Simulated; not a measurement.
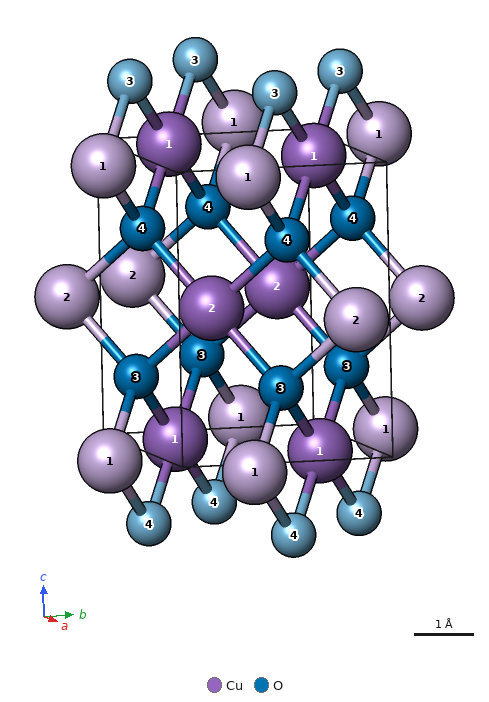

Fig. 1: The structure (ball-and-stick view of the cell 2 times as large as that of the calculation, set on its symmetry axes, seen slightly off an axis; neighbours outside the cell are drawn fainter; atoms are numbered from 1 in the order of the input). An atom can appear more than once, as a periodic image.

## Run report: CuO, single-point calculation

CuO (C2/c, 4 atoms in the cell), computed with DFT, PBEsol, plane waves, PAW, no spin polarisation.

The structure derives from an entry of the Crystallography Open Database. Figures and captions count atoms from 1; the log counts them from 0 in places.

### The program's output
```
Engine: dft, aarch64-unknown-linux-gnu
Pseudopotentials: kind: paw
Pseudopotential: Cu, paw, valence charge 19, recommended cutoff 420 eV (normal), Cu.paw
Pseudopotential: O, paw, valence charge 6, recommended cutoff 420 eV (normal), O.paw
Functional definition: PBEsol
  exchange = pbesol_x
  correlation = pbesol_c
Crystal: 4 atoms, lattice volume = 40.651 Å³
Basis set: ecut = 420 eV, 803 PW (Γ), exchange–correlation on 40×40×72 points (8 copies of the dense FFT grid, shifted against one another)
Bands: 30, of which v1, the nominal top of the filled ones, is band 25 counted from 1 (24 counted from 0)
Symmetry: 4 space group operations
Space group: C2/c (ITA 15), of the structure as read, at distance tolerance 3.4e-5 Å
k-points: 1037 of 3888
Non-local potential: Cu, projectors of the file, l = 0: 3, l = 1: 2, l = 2: 3, l = 3: 1
Non-local potential: O, projectors of the file, l = 0: 2, l = 1: 2, l = 2: 1
PAW form: soft (Blöchl's): semilocal exchange-correlation on the pseudo side does not see the compensation charge
PAW frozen core: Cu, regenerated for the run's functional, and the local potential with it (the file was generated under x = pbe(κ = 0.804, μ = 0.2195149727645171), c = pbe(β = 0.06672455060314922))
PAW frozen core: O, regenerated for the run's functional, and the local potential with it (the file was generated under x = pbe(κ = 0.804, μ = 0.2195149727645171), c = pbe(β = 0.06672455060314922))
PAW one-centre angular grid: Cu, 590 points (default); XC on 64 Gauss nodes
PAW one-centre angular grid: O, 110 points (default); XC on 64 Gauss nodes
Initial density: superposition of atomic densities (neutral atoms: chi_scale 0, normalization atom), corrected by the library's trained network
Initial wavefunctions: pseudopotential atomic-orbital guess
Functional: x = pbesol(κ = 0.804, μ = 0.12345679012345678), c = pbesol(β = 0.046)
SCF iter   1: F=—  HF=-14296.538076 eV  |F-HF|=—  |Δ(HF+E_count)|=         —  Δρ=1.90e-2  dr2=9.83e-2  ethr=1.77e-3  ⟨swp⟩=5.7  Hψ=109761  notcnv=0
preconditioner: auto → LDOS  [metal: Δε(μ)=0.003 eV  Ē_g=11.522 eV  σ=0.050 eV  W_gap=0.03  n_scr=16 (ndim 8)  ℏωp=34.0 eV  f_vac=0.021  D(μ)=1.90/eV (n_scr^D=16)  β→1.0]
SCF iter   2: F=—  HF=-14296.571385 eV  |F-HF|=—  |Δ(HF+E_count)|=   3.33e-2  Δρ=2.92e-2  dr2=1.82e-1  ethr=1.97e-4  ⟨swp⟩=2.2  Hψ=70138  notcnv=0  defer=721  recentre
SCF iter   3: F=—  HF=-14296.507926 eV  |F-HF|=—  |Δ(HF+E_count)|=   6.35e-2  Δρ=3.72e-3  dr2=4.53e-3  ethr=1.97e-4  ⟨swp⟩=2.3  Hψ=59052  notcnv=0  defer=721
SCF iter   4: F=—  HF=-14296.506807 eV  |F-HF|=—  |Δ(HF+E_count)|=   1.12e-3  Δρ=1.69e-3  dr2=7.74e-4  ethr=9.05e-6  ⟨swp⟩=2.2  Hψ=52627  notcnv=0  defer=719
SCF iter   5: F=—  HF=-14296.506675 eV  |F-HF|=—  |Δ(HF+E_count)|=   1.32e-4  Δρ=3.75e-4  dr2=3.48e-5  ethr=1.55e-6  ⟨swp⟩=2.5  Hψ=41284  notcnv=0  defer=719
SCF iter   6: F=—  HF=-14296.506694 eV  |F-HF|=—  |Δ(HF+E_count)|=   1.83e-5  Δρ=1.71e-5  dr2=6.43e-8  ethr=2.00e-10  ⟨swp⟩=9.8  Hψ=232399  notcnv=0
SCF iter   7: F=-14296.506694 eV  HF=-14296.506694 eV  |F-HF|=2.35e-10  |Δ(HF+E_count)|=   4.01e-8  Δρ=3.09e-6  dr2=1.97e-9  ethr=1.29e-10  ⟨swp⟩=5.5  Hψ=183822  notcnv=0
SCF 1 converged in 7 iterations: F = -14296.506694 eV  dr2 = 1.97e-9
  greatest PAW one-centre occupation: 1.000 electrons in one spin orbital (limit 2), on the Cu atom at site 1 (counted from 0), in its partial waves of l = 0
```

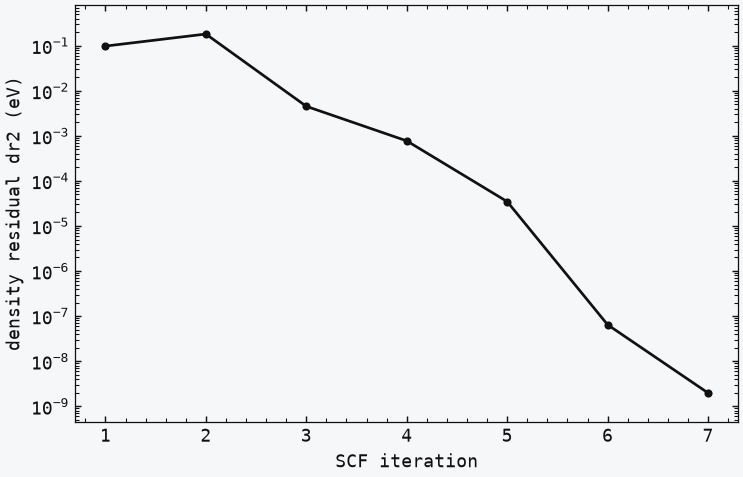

Fig. 2: Convergence of the self-consistent field: density residual dr2 against the SCF iteration. The residual falls almost steadily, with no more than small rises.

```
SCF converged after 7 iterations
Free energy (F): -14296.506694 eV
Harris-Foulkes:  -14296.506694 eV  (|F-HF|=2.35e-10)
Internal energy: -14296.504180 eV  (E = F + TS)
E sigma→0 (E₀):  -14296.505437 eV
Entropy (-TS):   -0.002514 eV (-0.628 meV/atom)
Fermi energy:    12.333019 eV
--- Per-component energies (eV) ---
  E_band       = -867.257411
  E_kinetic    = 944.470753
  E_local      = -9809.975637  (includes V_loc(G=0)·N_el)
  E_nonlocal   = 879.734049
  E_hartree    = 4246.729419
  E_xc         = -321.957961
  E_vxc        = -415.465448  (∫ρ·V_xc dr)
  E_paw        = -3551.873269  (= ΣΔE_a)
  E_vpaw       = -959.487638  (= ΣTr[D̂ρ^β])
  E_aug_tail   = 0.005243  (compensation charges beyond the density's cutoff)
  E_ewald      = -6684.119755
  E_core_change = 0.482980  (= ΣΔE_core)
  E_smearing   = -0.002514  (= −TS)
  E_closure    = 0.000000  (closes the sum)
  Σ components = -14296.506694   (vs F -14296.506694, Δ=0.00e0)
--- Forces (eV/Å), atoms counted from 1 ---
  atom   1  Cu     0.00000000    -0.00000000    -0.00000000
  atom   2  Cu     0.00000000    -0.00000000    -0.00000000
  atom   3  O      0.00000000     0.00786541     0.00000000
  atom   4  O      0.00000000    -0.00786541    -0.00000000
  max |Σ_I F_I| component: 2.58e-26 eV/Å
--- Stress (GPa, compression-positive) ---
        6.772119      -0.000000       0.059492
       -0.000000       7.107119      -0.000000
        0.059491      -0.000000       6.779780
  P = ⅓ Tr σ = 6.8863 GPa (68.863 kbar)
--- Band table (eV; the first three rows and the last of 1037) ---
  k-point 0: bands = ["-100.3168", "-100.3163", "-57.9713", "-57.9711", "-57.9305", "-57.9222", "-57.6222", "-57.6218", "-8.1516", "-6.6574", "3.3367", "6.2648", "6.4555", "8.1712", "8.5649", "8.5993", "8.6465", "8.9683", "9.3365", "9.6288", "9.7190", "9.7714", "9.8338", "10.2422", "12.8826", "13.1461", "13.9046", "18.3317", "19.9258", "26.1695"]
  k-point 1: bands = ["-100.3168", "-100.3163", "-57.9713", "-57.9711", "-57.9303", "-57.9224", "-57.6222", "-57.6218", "-8.1309", "-6.6897", "3.4117", "6.2721", "6.4574", "8.1617", "8.4895", "8.5477", "8.6769", "8.7516", "9.4420", "9.6850", "9.7432", "9.8240", "9.8402", "10.2255", "12.8536", "13.1112", "14.0035", "18.1430", "20.1753", "26.1739"]
  k-point 2: bands = ["-100.3168", "-100.3163", "-57.9713", "-57.9711", "-57.9299", "-57.9228", "-57.6222", "-57.6218", "-8.0694", "-6.7824", "3.6316", "6.2928", "6.4620", "8.0513", "8.3297", "8.3570", "8.5145", "8.7005", "9.5591", "9.7546", "9.7738", "9.9037", "10.0022", "10.1848", "12.7699", "13.0109", "14.2731", "17.7514", "20.7445", "26.1903"]
  k-point 1036: bands = ["-100.3146", "-100.3146", "-57.9884", "-57.9884", "-57.9236", "-57.9236", "-57.6355", "-57.6355", "-6.5199", "-6.5199", "5.6473", "5.6473", "6.0532", "6.0532", "6.3211", "6.3211", "9.1195", "9.1195", "9.8163", "9.8163", "10.2146", "10.2146", "10.8379", "10.8379", "11.8580", "11.8580", "16.1760", "16.1760", "22.7367", "22.7367"]
```

### File rho_z.tsv
```
# z_ang	rho[e/angstrom^3]
# format = dft-planar-average/11
# lattice	2.101140412	-1.905765299	0.094402608
# lattice	2.101140412	1.905765299	0.094402608
# lattice	-0.567467235	0.000000000	5.050422289
# sites	4
# site	29	1.025357277	0.952882649	0.055458955
# site	29	0.741623660	-0.952882649	2.580670100
# site	8	1.934060675	-0.084915617	1.365265831
# site	8	1.650327057	0.084915617	3.890476976
0.000000	3.336755e0
0.141172	2.899710e0
0.282345	1.892361e0
0.423517	1.054732e0
0.564689	6.289036e-1
0.705861	5.063928e-1
0.847034	5.647350e-1
0.988206	7.111407e-1
1.129378	8.473524e-1
1.270551	9.051669e-1
1.411723	8.605310e-1
1.552895	7.318331e-1
1.694068	5.813123e-1
1.835240	5.057447e-1
1.976412	5.983540e-1
2.117584	9.750432e-1
2.258757	1.759589e0
2.399929	2.780130e0
2.541101	3.336755e0
2.682274	2.899710e0
2.823446	1.892361e0
2.964618	1.054732e0
3.105791	6.289036e-1
3.246963	5.063928e-1
3.388135	5.647350e-1
3.529307	7.111407e-1
3.670480	8.473524e-1
3.811652	9.051669e-1
3.952824	8.605310e-1
4.093997	7.318331e-1
4.235169	5.813123e-1
4.376341	5.057447e-1
4.517514	5.983540e-1
4.658686	9.750432e-1
4.799858	1.759589e0
4.941030	2.780130e0
```

### File v_z.tsv
```
# z_ang	v_es[eV]	v_tot[eV]
# format = dft-planar-average/11
# xc	pbesol
# density_cutoff_ev	1680
# datasets	Cu=:simpson_from_first_knot:soft:shift=-1116002	O=:simpson_from_first_knot:soft:shift=-234619
# lattice	2.101140412	-1.905765299	0.094402608
# lattice	2.101140412	1.905765299	0.094402608
# lattice	-0.567467235	0.000000000	5.050422289
# sites	4
# site	29	1.025357277	0.952882649	0.055458955
# site	29	0.741623660	-0.952882649	2.580670100
# site	8	1.934060675	-0.084915617	1.365265831
# site	8	1.650327057	0.084915617	3.890476976
0.000000	6.582180e-1	-1.142467e1
0.141172	1.033554e0	-1.093639e1
0.282345	2.274143e0	-9.414526e0
0.423517	4.353279e0	-7.051991e0
0.564689	6.822876e0	-4.432382e0
0.705861	8.276723e0	-3.016239e0
0.847034	8.518994e0	-2.943369e0
0.988206	8.014706e0	-3.676737e0
1.129378	7.237891e0	-4.662358e0
1.270551	6.892127e0	-5.101834e0
1.411723	7.157719e0	-4.763556e0
1.552895	7.909186e0	-3.813310e0
1.694068	8.490011e0	-3.000895e0
1.835240	8.364574e0	-2.945080e0
1.976412	7.100467e0	-4.149412e0
2.117584	4.685831e0	-6.689286e0
2.258757	2.502330e0	-9.145433e0
2.399929	1.149798e0	-1.078861e1
2.541101	6.582180e-1	-1.142467e1
2.682274	1.033554e0	-1.093639e1
2.823446	2.274143e0	-9.414526e0
2.964618	4.353279e0	-7.051991e0
3.105791	6.822876e0	-4.432382e0
3.246963	8.276723e0	-3.016239e0
3.388135	8.518994e0	-2.943369e0
3.529307	8.014706e0	-3.676737e0
3.670480	7.237891e0	-4.662358e0
3.811652	6.892127e0	-5.101834e0
3.952824	7.157719e0	-4.763556e0
4.093997	7.909186e0	-3.813310e0
4.235169	8.490011e0	-3.000895e0
4.376341	8.364574e0	-2.945080e0
4.517514	7.100467e0	-4.149412e0
4.658686	4.685831e0	-6.689286e0
4.799858	2.502330e0	-9.145433e0
4.941030	1.149798e0	-1.078861e1
```

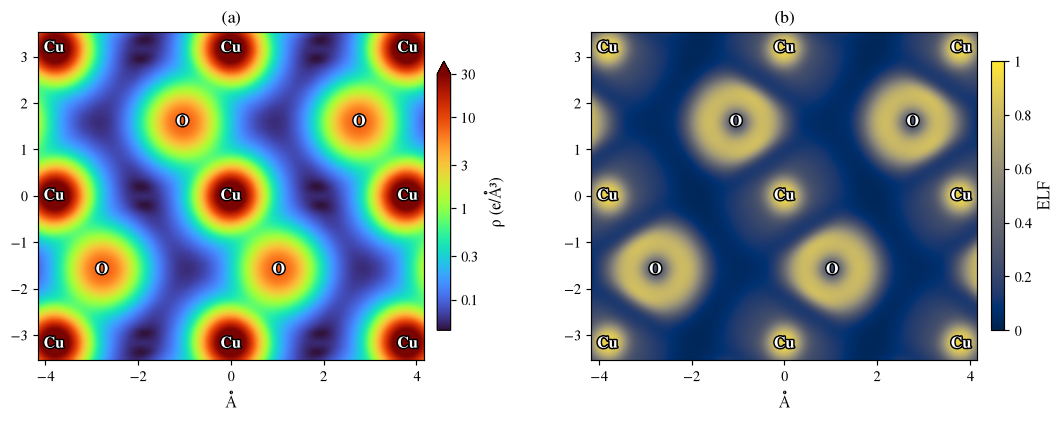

Fig. 3: (a) valence pseudo-density; (b) ELF on the (101̄) plane of the conventional cell. Atoms in the plane: Cu and O. Cu–O (1.90 Å): ρ at the midpoint is about 0.73 e/Å³; the ELF is about 0.25 at the midpoint; a polar contact without a shared pair, in a metal. Away from the nuclei the density in this plane falls to 0.05 e/Å³ at its lowest. The strong features right at Cu lie inside the PAW spheres (semicore, d or f shells) and say nothing about bonding. The fields are those of the smooth PAW valence density.

This output came from the following input.

### Input
```yaml
crystal:
  lattice:
    - [2.1011404124, -1.9057652987, 0.0944026078]
    - [2.1011404124, 1.9057652987, 0.0944026078]
    - [-0.5674672346, 0.0, 5.0504222888]
  atoms:
    - { symbol: Cu, position: [-0.00575, 0.49425, 0.00185] }
    - { symbol: Cu, position: [0.49425, -0.00575, 0.50185] }
    - { symbol: O, position: [0.5165286134, 0.4719713866, 0.25185] }
    - { symbol: O, position: [0.4719713866, 0.5165286134, 0.75185] }
basis:
  ecutwfc: 420
  ecutrho_ratio: 4
kpoints:
  mp_grid: { grid: [18, 18, 12] }
hamiltonian:
  xc: pbesol
scf:
  occupations: { method: gaussian, width: 0.05 }
output:
  forces: true
  stress: true
  write_density: true
  write_potential: true
  elf: true
  volumetric_format: npy
```

Launched with:
```bash
dft run input.yaml --threads 4 --pin off --max-ram 9216MiB --backend cpu --events-out ev --progress --plain --runs-dir out
```

### Results in brief

```csv
quantity,value
outcome,converged
space group (tolerance 0.01 Å),C2/c (15)
electrons treated,50
free energy,−14296.5067 eV
Fermi energy,12.333 eV
pressure,6.89 GPa
largest force (length of the vector),0.008 eV/Å
hardware,"4 threads of Arm Neoverse V1, 24 GiB of memory available, shared host"
wall time,24 s (CPU time 93 s)
peak memory,0.98 GiB
```

Settings chosen away from the usual ones: kpoints.mp_grid.grid = [18, 18, 12]. The run has no spin polarisation, so a magnetic state may lie lower. The cell is under a pressure of 6.9 GPa at this level, so it is not at its equilibrium volume.
